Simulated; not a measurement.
# AlH3F (doublet): wB97M-V, B2PLYP, RPA-PBE over a scan of the distance Al1–H4 along a hydrogen transfer, cc-pVDZ

How well do these functionals follow the top wave-function level for AlH3F (doublet) over a scan of the distance Al1–H4 along a hydrogen transfer?

The runs use an electronic-structure code, Gaussian basis; cc-pVDZ, all electrons in the functionals, frozen cores in the correlation of double hybrids and RPA.

Plan: wB97M-V, B2PLYP, RPA-PBE, at 1.475 Å; 1.586 Å; 1.688 Å; 1.790 Å; 1.892 Å; 1.994 Å; 2.096 Å; 2.198 Å; 2.300 Å.

17 further runs of the same task are left out: 9 for a known fault of the program, 1 for a mislabelled method, 7 that didn't finish.

**1. What is computed**

The geometry derives from fragments relaxed apart (PBE0/def2-TZVP) and kept rigid, so it is no stationary point. A hydrogen atom is moved between rigid fragments.

5 atoms, charge 0, spin multiplicity 2.

Atoms are counted from 1 here; the program's logs count them from 0.

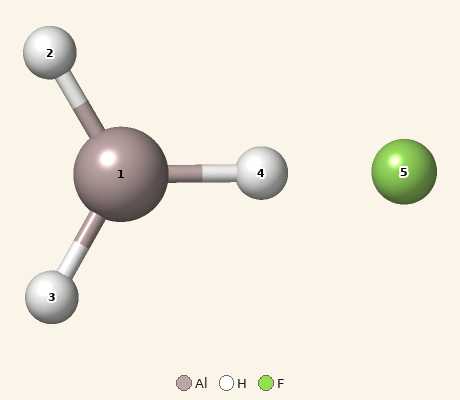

The geometry (aluminium light grey, hydrogen white, fluorine green); atoms are numbered from 1 in the order of the file.

No dispersion term is added; wB97M-V holds VV10 nonlocal correlation.

The geometry shown and the zero of energy belong to the point 1.586 Å. The yardstick, UCCSDT(Q), and other wave-function levels (R restricted, U unrestricted, valence and pair active spaces) come from earlier runs.

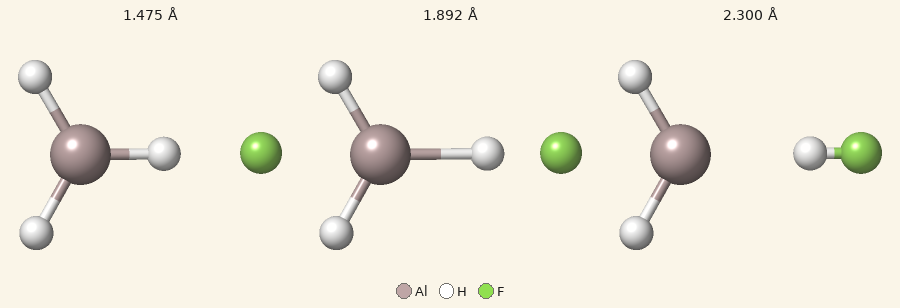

Three points of the scan; sticks are drawn by distance.

**2. wB97M-V, 1.475 Å**

in.yaml reads:

```yaml
crystal:
  periodic: [false, false, false]
  atoms:
    - {symbol: Al, position_ang: [-1.238337, 0.000000, 0.000000]}
    - {symbol: H, position_ang: [-2.031261, 1.373384, 0.000000]}
    - {symbol: H, position_ang: [-2.031260, -1.373384, 0.000000]}
    - {symbol: H, position_ang: [0.236663, 0.000000, 0.000000]}
    - {symbol: F, position_ang: [1.961663, 0.000000, 0.000000]}
basis:
  gaussian: {orbitals: cc-pVDZ}
magnetization: {spin_polarized: true, initial_magnetization: 1}
hamiltonian: {xc: {name: wB97M-V}}
output: {forces: true, orbitals: {seedname: orbitals}}
```

Run with:

```console
> dft run in.yaml --threads 1 --pin off --events-out ev --progress --plain --max-ram 2393MiB
```

The log of the run:

```text
Functional definition: wB97M-V
  name "wB97M-V"
  cite "Mardirossian & Head-Gordon, J. Chem. Phys. 144, 214110 (2016) doi:10.1063/1.4952647"
  cite "Becke, J. Chem. Phys. 107, 8554 (1997) doi:10.1063/1.475007"
  cite "Vydrov & Van Voorhis, J. Chem. Phys. 133, 244103 (2010) doi:10.1063/1.3521275"
  # Of w^i u^j: cxij and so on, Table III.
  parameter omega = 0.3/bohr
  parameter cx = 0.15
  parameter cx01 = 1.007
  parameter cx10 = 0.259
  parameter css00 = 0.443
  parameter css04 = -1.437
  parameter css10 = -4.535
  parameter css20 = -3.390
  parameter css43 = 4.278
  parameter cos00 = 1.000
  parameter cos10 = 1.358
  parameter cos20 = 2.924
  parameter cos21 = -8.812
  parameter cos60 = -1.390
  parameter cos61 = 9.142
  parameter b = 6.0
  parameter c = 0.01
  gx(w, u) = 1 - cx + cx01*u + cx10*w
  gss(w, u) = css00 + css04*u^4 + css10*w + css20*w^2 + css43*w^4*u^3
  gos(w, u) = cos00 + cos10*w + (cos20 + cos21*u)*w^2 + (cos60 + cos61*u)*w^6
  exchange = spin_sum(e_x_unif_sr(omega)*gx(b97_w, b97_u_x)) + cx*exact_x_sr(omega) + exact_x_lr(omega)
  correlation = spin_sum(e_c_pw_mod_same_spin*gss(b97_w, b97_u_same))
      + integral(e_c_pw_mod_opposite_spin*gos(b97_w_opposite, b97_u_opposite)) + vv10(b, c)
437 factors; integrals over basis functions are off by at most 1.2e-3 eV
148 factors; integrals over basis functions are off by at most 2.7e-5 eV
mean field evaluation 1: about -9352.8050 eV, gradient 2.6e1 eV
mean field evaluation 2: about -9347.7749 eV, gradient 5.1e1 eV
mean field evaluation 4: about -9357.0329 eV, gradient 3.3e0 eV
mean field evaluation 8: about -9357.1576 eV, gradient 1.2e-1 eV
mean field evaluation 16: about -9357.1579 eV, gradient 1.6e-4 eV
mean field -9357.15790013 eV, -343.8692103204 hartree, gradient 3.0e-5 eV, S^2 0.753412; 2 other end points of the search recorded, 0 dependent functions left out
the calculation of the forces begins
reference -9357.15794514 eV, -343.8692119745 hartree; 13, 12 occupied and 34, 35 virtual orbitals, 437 factors
Total energy: -9357.15794514 eV, -343.8692119745 hartree
Atom 0 at    -1.238337     0.000000     0.000000 Å, force    -2.293641    -0.000000    -0.000000 eV/Å
Atom 1 at    -2.031261     1.373384     0.000000 Å, force     0.103737     0.000373    -0.000000 eV/Å
Atom 2 at    -2.031260    -1.373384     0.000000 Å, force     0.103737    -0.000373    -0.000000 eV/Å
Atom 3 at     0.236663     0.000000     0.000000 Å, force     2.725289     0.000000     0.000000 eV/Å
Atom 4 at     1.961663     0.000000     0.000000 Å, force    -0.639121    -0.000000    -0.000000 eV/Å
Dipole moment:    -0.331340    -0.000000    -0.000000 e Å
```

Wall time 9.5 s (1 thread of Arm Neoverse V1, shared host).

From the report: ⟨S²⟩ of the determinant 0.753 (pure doublet: 0.75).

**3. wB97M-V, 1.586 Å**

in.yaml reads:

```yaml
crystal:
  periodic: [false, false, false]
  atoms:
    - {symbol: Al, position_ang: [-1.240617, 0.000000, 0.000000]}
    - {symbol: H, position_ang: [-2.033540, 1.373384, 0.000000]}
    - {symbol: H, position_ang: [-2.033540, -1.373384, 0.000000]}
    - {symbol: H, position_ang: [0.345231, 0.000000, 0.000000]}
    - {symbol: F, position_ang: [1.959383, 0.000000, 0.000000]}
basis:
  gaussian: {orbitals: cc-pVDZ}
magnetization: {spin_polarized: true, initial_magnetization: 1}
hamiltonian: {xc: {name: wB97M-V}}
output: {orbitals: {seedname: orbitals}}
```

The command is unchanged.

The log of the run (excerpt; [...] marks lines left out):

```text
Functional definition: wB97M-V
  name "wB97M-V"
  cite "Mardirossian & Head-Gordon, J. Chem. Phys. 144, 214110 (2016) doi:10.1063/1.4952647"
  cite "Becke, J. Chem. Phys. 107, 8554 (1997) doi:10.1063/1.475007"
  cite "Vydrov & Van Voorhis, J. Chem. Phys. 133, 244103 (2010) doi:10.1063/1.3521275"
  # Of w^i u^j: cxij and so on, Table III.
[...]
  gx(w, u) = 1 - cx + cx01*u + cx10*w
[...]
437 factors; integrals over basis functions are off by at most 1.2e-3 eV
148 factors; integrals over basis functions are off by at most 2.7e-5 eV
[...]
mean field -9357.37751342 eV, -343.8772809599 hartree, gradient 3.0e-5 eV, S^2 0.754918; 1 other end points of the search recorded, 0 dependent functions left out
reference -9357.37755858 eV, -343.8772826194 hartree; 13, 12 occupied and 34, 35 virtual orbitals, 437 factors
Total energy: -9357.37755858 eV, -343.8772826194 hartree
```

Run time: 7 s. Hardware: 1 thread of Arm Neoverse V1, shared host.

From the report: ⟨S²⟩ of the determinant 0.755 (pure doublet: 0.75).

**4. wB97M-V, 1.688 Å**

in.yaml reads:

```yaml
crystal:
  periodic: [false, false, false]
  atoms:
    - {symbol: Al, position_ang: [-1.242718, 0.000000, 0.000000]}
    - {symbol: H, position_ang: [-2.035642, 1.373384, 0.000000]}
    - {symbol: H, position_ang: [-2.035642, -1.373384, 0.000000]}
    - {symbol: H, position_ang: [0.445282, 0.000000, 0.000000]}
    - {symbol: F, position_ang: [1.957282, 0.000000, 0.000000]}
basis:
  gaussian: {orbitals: cc-pVDZ}
magnetization: {spin_polarized: true, initial_magnetization: 1}
hamiltonian: {xc: {name: wB97M-V}}
output: {forces: true, orbitals: {seedname: orbitals}}
```

The command is unchanged.

The log of the run:

```text
Functional definition: wB97M-V
  name "wB97M-V"
  cite "Mardirossian & Head-Gordon, J. Chem. Phys. 144, 214110 (2016) doi:10.1063/1.4952647"
  cite "Becke, J. Chem. Phys. 107, 8554 (1997) doi:10.1063/1.475007"
  cite "Vydrov & Van Voorhis, J. Chem. Phys. 133, 244103 (2010) doi:10.1063/1.3521275"
  # Of w^i u^j: cxij and so on, Table III.
  parameter omega = 0.3/bohr
  parameter cx = 0.15
  parameter cx01 = 1.007
  parameter cx10 = 0.259
  parameter css00 = 0.443
  parameter css04 = -1.437
  parameter css10 = -4.535
  parameter css20 = -3.390
  parameter css43 = 4.278
  parameter cos00 = 1.000
  parameter cos10 = 1.358
  parameter cos20 = 2.924
  parameter cos21 = -8.812
  parameter cos60 = -1.390
  parameter cos61 = 9.142
  parameter b = 6.0
  parameter c = 0.01
  gx(w, u) = 1 - cx + cx01*u + cx10*w
  gss(w, u) = css00 + css04*u^4 + css10*w + css20*w^2 + css43*w^4*u^3
  gos(w, u) = cos00 + cos10*w + (cos20 + cos21*u)*w^2 + (cos60 + cos61*u)*w^6
  exchange = spin_sum(e_x_unif_sr(omega)*gx(b97_w, b97_u_x)) + cx*exact_x_sr(omega) + exact_x_lr(omega)
  correlation = spin_sum(e_c_pw_mod_same_spin*gss(b97_w, b97_u_same))
      + integral(e_c_pw_mod_opposite_spin*gos(b97_w_opposite, b97_u_opposite)) + vv10(b, c)
437 factors; integrals over basis functions are off by at most 1.3e-3 eV
148 factors; integrals over basis functions are off by at most 2.8e-5 eV
mean field evaluation 1: about -9354.0930 eV, gradient 2.5e1 eV
mean field evaluation 2: about -9351.6621 eV, gradient 4.2e1 eV
mean field evaluation 4: about -9357.4233 eV, gradient 1.8e0 eV
mean field evaluation 8: about -9357.4939 eV, gradient 1.3e-1 eV
mean field evaluation 16: about -9357.4941 eV, gradient 8.8e-5 eV
mean field -9357.49413464 eV, -343.8815667106 hartree, gradient 5.3e-6 eV, S^2 0.756709; 1 other end points of the search recorded, 0 dependent functions left out
the calculation of the forces begins
reference -9357.49417994 eV, -343.8815683754 hartree; 13, 12 occupied and 34, 35 virtual orbitals, 437 factors
Total energy: -9357.49417994 eV, -343.8815683754 hartree
Atom 0 at    -1.242718     0.000000     0.000000 Å, force    -0.026880     0.000000     0.000000 eV/Å
Atom 1 at    -2.035642     1.373384     0.000000 Å, force     0.187037     0.008109    -0.000000 eV/Å
Atom 2 at    -2.035642    -1.373384     0.000000 Å, force     0.187037    -0.008109    -0.000000 eV/Å
Atom 3 at     0.445282     0.000000     0.000000 Å, force     1.008279     0.000000     0.000000 eV/Å
Atom 4 at     1.957282     0.000000     0.000000 Å, force    -1.355473    -0.000000    -0.000000 eV/Å
Dipole moment:    -0.570704    -0.000000    -0.000000 e Å
```

Run time: 8.5 s. Hardware: 1 thread of Arm Neoverse V1, shared host.

From the report: ⟨S²⟩ of the determinant 0.757 (pure doublet: 0.75).

From 1.586 Å: -2.7 kcal/mol.

**5. wB97M-V, 1.790 Å**

in.yaml reads:

```yaml
crystal:
  periodic: [false, false, false]
  atoms:
    - {symbol: Al, position_ang: [-1.244816, 0.000000, 0.000000]}
    - {symbol: H, position_ang: [-2.037740, 1.373384, 0.000000]}
    - {symbol: H, position_ang: [-2.037740, -1.373384, 0.000000]}
    - {symbol: H, position_ang: [0.545184, 0.000000, 0.000000]}
    - {symbol: F, position_ang: [1.955184, 0.000000, 0.000000]}
basis:
  gaussian: {orbitals: cc-pVDZ}
magnetization: {spin_polarized: true, initial_magnetization: 1}
hamiltonian: {xc: {name: wB97M-V}}
output: {forces: true, orbitals: {seedname: orbitals}}
```

Same command.

The log of the run:

```text
Functional definition: wB97M-V
  name "wB97M-V"
  cite "Mardirossian & Head-Gordon, J. Chem. Phys. 144, 214110 (2016) doi:10.1063/1.4952647"
  cite "Becke, J. Chem. Phys. 107, 8554 (1997) doi:10.1063/1.475007"
  cite "Vydrov & Van Voorhis, J. Chem. Phys. 133, 244103 (2010) doi:10.1063/1.3521275"
  # Of w^i u^j: cxij and so on, Table III.
  parameter omega = 0.3/bohr
  parameter cx = 0.15
  parameter cx01 = 1.007
  parameter cx10 = 0.259
  parameter css00 = 0.443
  parameter css04 = -1.437
  parameter css10 = -4.535
  parameter css20 = -3.390
  parameter css43 = 4.278
  parameter cos00 = 1.000
  parameter cos10 = 1.358
  parameter cos20 = 2.924
  parameter cos21 = -8.812
  parameter cos60 = -1.390
  parameter cos61 = 9.142
  parameter b = 6.0
  parameter c = 0.01
  gx(w, u) = 1 - cx + cx01*u + cx10*w
  gss(w, u) = css00 + css04*u^4 + css10*w + css20*w^2 + css43*w^4*u^3
  gos(w, u) = cos00 + cos10*w + (cos20 + cos21*u)*w^2 + (cos60 + cos61*u)*w^6
  exchange = spin_sum(e_x_unif_sr(omega)*gx(b97_w, b97_u_x)) + cx*exact_x_sr(omega) + exact_x_lr(omega)
  correlation = spin_sum(e_c_pw_mod_same_spin*gss(b97_w, b97_u_same))
      + integral(e_c_pw_mod_opposite_spin*gos(b97_w_opposite, b97_u_opposite)) + vv10(b, c)
436 factors; integrals over basis functions are off by at most 1.3e-3 eV
148 factors; integrals over basis functions are off by at most 2.8e-5 eV
mean field evaluation 1: about -9354.6383 eV, gradient 2.5e1 eV
mean field evaluation 2: about -9352.8504 eV, gradient 3.8e1 eV
mean field evaluation 4: about -9357.5576 eV, gradient 1.2e0 eV
mean field evaluation 8: about -9357.6087 eV, gradient 3.9e-2 eV
mean field evaluation 16: about -9357.6087 eV, gradient 7.1e-5 eV
mean field -9357.60873305 eV, -343.8857781247 hartree, gradient 7.1e-5 eV, S^2 0.757928; 0 other end points of the search recorded, 0 dependent functions left out
the calculation of the forces begins
reference -9357.60877847 eV, -343.8857797939 hartree; 13, 12 occupied and 34, 35 virtual orbitals, 436 factors
Total energy: -9357.60877847 eV, -343.8857797939 hartree
Atom 0 at    -1.244816     0.000000     0.000000 Å, force     0.284873     0.000000     0.000000 eV/Å
Atom 1 at    -2.037740     1.373384     0.000000 Å, force     0.198707     0.026485     0.000000 eV/Å
Atom 2 at    -2.037740    -1.373384     0.000000 Å, force     0.198707    -0.026485    -0.000000 eV/Å
Atom 3 at     0.545184     0.000000     0.000000 Å, force     1.358845     0.000000     0.000000 eV/Å
Atom 4 at     1.955184     0.000000     0.000000 Å, force    -2.041131    -0.000000     0.000000 eV/Å
Dipole moment:    -0.653700     0.000000    -0.000000 e Å
```

Wall time 7.5 s (1 thread of Arm Neoverse V1, shared host).

From the report: ⟨S²⟩ of the determinant 0.758 (pure doublet: 0.75).

From 1.586 Å: -5.3 kcal/mol.

**6. wB97M-V, 1.892 Å**

in.yaml reads:

```yaml
crystal:
  periodic: [false, false, false]
  atoms:
    - {symbol: Al, position_ang: [-1.246914, 0.000000, 0.000000]}
    - {symbol: H, position_ang: [-2.039838, 1.373384, 0.000000]}
    - {symbol: H, position_ang: [-2.039838, -1.373384, 0.000000]}
    - {symbol: H, position_ang: [0.645086, 0.000000, 0.000000]}
    - {symbol: F, position_ang: [1.953086, 0.000000, 0.000000]}
basis:
  gaussian: {orbitals: cc-pVDZ}
magnetization: {spin_polarized: true, initial_magnetization: 1}
hamiltonian: {xc: {name: wB97M-V}}
output: {orbitals: {seedname: orbitals}}
```

Same command.

The log of the run (excerpt; [...] marks lines left out):

```text
Functional definition: wB97M-V
  name "wB97M-V"
  cite "Mardirossian & Head-Gordon, J. Chem. Phys. 144, 214110 (2016) doi:10.1063/1.4952647"
  cite "Becke, J. Chem. Phys. 107, 8554 (1997) doi:10.1063/1.475007"
  cite "Vydrov & Van Voorhis, J. Chem. Phys. 133, 244103 (2010) doi:10.1063/1.3521275"
  # Of w^i u^j: cxij and so on, Table III.
[...]
  gx(w, u) = 1 - cx + cx01*u + cx10*w
[...]
436 factors; integrals over basis functions are off by at most 1.3e-3 eV
148 factors; integrals over basis functions are off by at most 2.8e-5 eV
[...]
mean field -9357.79276796 eV, -343.8925412828 hartree, gradient 4.5e-5 eV, S^2 0.757000; 0 other end points of the search recorded, 0 dependent functions left out
reference -9357.79281340 eV, -343.8925429528 hartree; 13, 12 occupied and 34, 35 virtual orbitals, 436 factors
Total energy: -9357.79281340 eV, -343.8925429528 hartree
```

Wall time 6.5 s (1 thread of Arm Neoverse V1, shared host).

From the report: ⟨S²⟩ of the determinant 0.757 (pure doublet: 0.75).

From 1.586 Å: -9.6 kcal/mol.

**7. wB97M-V, 1.994 Å**

in.yaml reads:

```yaml
crystal:
  periodic: [false, false, false]
  atoms:
    - {symbol: Al, position_ang: [-1.249012, 0.000000, 0.000000]}
    - {symbol: H, position_ang: [-2.041936, 1.373384, 0.000000]}
    - {symbol: H, position_ang: [-2.041936, -1.373384, 0.000000]}
    - {symbol: H, position_ang: [0.744988, 0.000000, 0.000000]}
    - {symbol: F, position_ang: [1.950988, 0.000000, 0.000000]}
basis:
  gaussian: {orbitals: cc-pVDZ}
magnetization: {spin_polarized: true, initial_magnetization: 1}
hamiltonian: {xc: {name: wB97M-V}}
output: {orbitals: {seedname: orbitals}}
```

Same command.

The log of the run (excerpt; [...] marks lines left out):

```text
Functional definition: wB97M-V
  name "wB97M-V"
  cite "Mardirossian & Head-Gordon, J. Chem. Phys. 144, 214110 (2016) doi:10.1063/1.4952647"
  cite "Becke, J. Chem. Phys. 107, 8554 (1997) doi:10.1063/1.475007"
  cite "Vydrov & Van Voorhis, J. Chem. Phys. 133, 244103 (2010) doi:10.1063/1.3521275"
  # Of w^i u^j: cxij and so on, Table III.
[...]
  gx(w, u) = 1 - cx + cx01*u + cx10*w
[...]
435 factors; integrals over basis functions are off by at most 1.7e-3 eV
148 factors; integrals over basis functions are off by at most 2.8e-5 eV
[...]
mean field -9358.08645899 eV, -343.9033342291 hartree, gradient 6.9e-5 eV, S^2 0.754290; 0 other end points of the search recorded, 0 dependent functions left out
reference -9358.08650431 eV, -343.9033358945 hartree; 13, 12 occupied and 34, 35 virtual orbitals, 435 factors
Total energy: -9358.08650431 eV, -343.9033358945 hartree
```

It took 6.5 s on 1 thread of Arm Neoverse V1, shared host.

From the report: ⟨S²⟩ of the determinant 0.754 (pure doublet: 0.75).

From 1.586 Å: -16.3 kcal/mol.

**8. wB97M-V, 2.096 Å**

in.yaml reads:

```yaml
crystal:
  periodic: [false, false, false]
  atoms:
    - {symbol: Al, position_ang: [-1.251110, 0.000000, 0.000000]}
    - {symbol: H, position_ang: [-2.044034, 1.373384, 0.000000]}
    - {symbol: H, position_ang: [-2.044034, -1.373384, 0.000000]}
    - {symbol: H, position_ang: [0.844890, 0.000000, 0.000000]}
    - {symbol: F, position_ang: [1.948890, 0.000000, 0.000000]}
basis:
  gaussian: {orbitals: cc-pVDZ}
magnetization: {spin_polarized: true, initial_magnetization: 1}
hamiltonian: {xc: {name: wB97M-V}}
output: {forces: true, orbitals: {seedname: orbitals}}
```

Same command.

The log of the run:

```text
Functional definition: wB97M-V
  name "wB97M-V"
  cite "Mardirossian & Head-Gordon, J. Chem. Phys. 144, 214110 (2016) doi:10.1063/1.4952647"
  cite "Becke, J. Chem. Phys. 107, 8554 (1997) doi:10.1063/1.475007"
  cite "Vydrov & Van Voorhis, J. Chem. Phys. 133, 244103 (2010) doi:10.1063/1.3521275"
  # Of w^i u^j: cxij and so on, Table III.
  parameter omega = 0.3/bohr
  parameter cx = 0.15
  parameter cx01 = 1.007
  parameter cx10 = 0.259
  parameter css00 = 0.443
  parameter css04 = -1.437
  parameter css10 = -4.535
  parameter css20 = -3.390
  parameter css43 = 4.278
  parameter cos00 = 1.000
  parameter cos10 = 1.358
  parameter cos20 = 2.924
  parameter cos21 = -8.812
  parameter cos60 = -1.390
  parameter cos61 = 9.142
  parameter b = 6.0
  parameter c = 0.01
  gx(w, u) = 1 - cx + cx01*u + cx10*w
  gss(w, u) = css00 + css04*u^4 + css10*w + css20*w^2 + css43*w^4*u^3
  gos(w, u) = cos00 + cos10*w + (cos20 + cos21*u)*w^2 + (cos60 + cos61*u)*w^6
  exchange = spin_sum(e_x_unif_sr(omega)*gx(b97_w, b97_u_x)) + cx*exact_x_sr(omega) + exact_x_lr(omega)
  correlation = spin_sum(e_c_pw_mod_same_spin*gss(b97_w, b97_u_same))
      + integral(e_c_pw_mod_opposite_spin*gos(b97_w_opposite, b97_u_opposite)) + vv10(b, c)
437 factors; integrals over basis functions are off by at most 2.0e-3 eV
148 factors; integrals over basis functions are off by at most 2.7e-5 eV
mean field evaluation 1: about -9356.4624 eV, gradient 2.2e1 eV
mean field evaluation 2: about -9356.4416 eV, gradient 2.6e1 eV
mean field evaluation 4: about -9358.4294 eV, gradient 3.6e-1 eV
mean field evaluation 8: about -9358.4543 eV, gradient 3.3e-2 eV
mean field evaluation 16: about -9358.4543 eV, gradient 4.6e-5 eV
mean field -9358.45434175 eV, -343.9168536711 hartree, gradient 4.6e-5 eV, S^2 0.752221; 0 other end points of the search recorded, 0 dependent functions left out
the calculation of the forces begins
reference -9358.45438686 eV, -343.9168553290 hartree; 13, 12 occupied and 34, 35 virtual orbitals, 437 factors
Total energy: -9358.45438686 eV, -343.9168553290 hartree
Atom 0 at    -1.251110     0.000000     0.000000 Å, force    -0.089622     0.000000     0.000000 eV/Å
Atom 1 at    -2.044034     1.373384     0.000000 Å, force     0.060774     0.124270     0.000000 eV/Å
Atom 2 at    -2.044034    -1.373384     0.000000 Å, force     0.060774    -0.124270    -0.000000 eV/Å
Atom 3 at     0.844890     0.000000     0.000000 Å, force     3.633170    -0.000000     0.000000 eV/Å
Atom 4 at     1.948890     0.000000     0.000000 Å, force    -3.665096    -0.000000    -0.000000 eV/Å
Dipole moment:    -0.558778     0.000000    -0.000000 e Å
```

It took 7.5 s on 1 thread of Arm Neoverse V1, shared host.

From the report: ⟨S²⟩ of the determinant 0.752 (pure doublet: 0.75).

From 1.586 Å: -24.8 kcal/mol.

**9. wB97M-V, 2.198 Å**

in.yaml reads:

```yaml
crystal:
  periodic: [false, false, false]
  atoms:
    - {symbol: Al, position_ang: [-1.253208, 0.000000, 0.000000]}
    - {symbol: H, position_ang: [-2.046132, 1.373384, 0.000000]}
    - {symbol: H, position_ang: [-2.046132, -1.373384, 0.000000]}
    - {symbol: H, position_ang: [0.944792, 0.000000, 0.000000]}
    - {symbol: F, position_ang: [1.946792, 0.000000, 0.000000]}
basis:
  gaussian: {orbitals: cc-pVDZ}
magnetization: {spin_polarized: true, initial_magnetization: 1}
hamiltonian: {xc: {name: wB97M-V}}
output: {orbitals: {seedname: orbitals}}
```

The command is unchanged.

The log of the run (excerpt; [...] marks lines left out):

```text
Functional definition: wB97M-V
  name "wB97M-V"
  cite "Mardirossian & Head-Gordon, J. Chem. Phys. 144, 214110 (2016) doi:10.1063/1.4952647"
  cite "Becke, J. Chem. Phys. 107, 8554 (1997) doi:10.1063/1.475007"
  cite "Vydrov & Van Voorhis, J. Chem. Phys. 133, 244103 (2010) doi:10.1063/1.3521275"
  # Of w^i u^j: cxij and so on, Table III.
[...]
  gx(w, u) = 1 - cx + cx01*u + cx10*w
[...]
437 factors; integrals over basis functions are off by at most 1.9e-3 eV
148 factors; integrals over basis functions are off by at most 2.5e-5 eV
[...]
mean field -9358.77167688 eV, -343.9285155219 hartree, gradient 2.3e-5 eV, S^2 0.751368; 0 other end points of the search recorded, 0 dependent functions left out
reference -9358.77172178 eV, -343.9285171720 hartree; 13, 12 occupied and 34, 35 virtual orbitals, 437 factors
Total energy: -9358.77172178 eV, -343.9285171720 hartree
```

Run time: 6.5 s. Hardware: 1 thread of Arm Neoverse V1, shared host.

From the report: ⟨S²⟩ of the determinant 0.751 (pure doublet: 0.75).

From 1.586 Å: -32.2 kcal/mol.

(Part 1 of 3 ends here.)
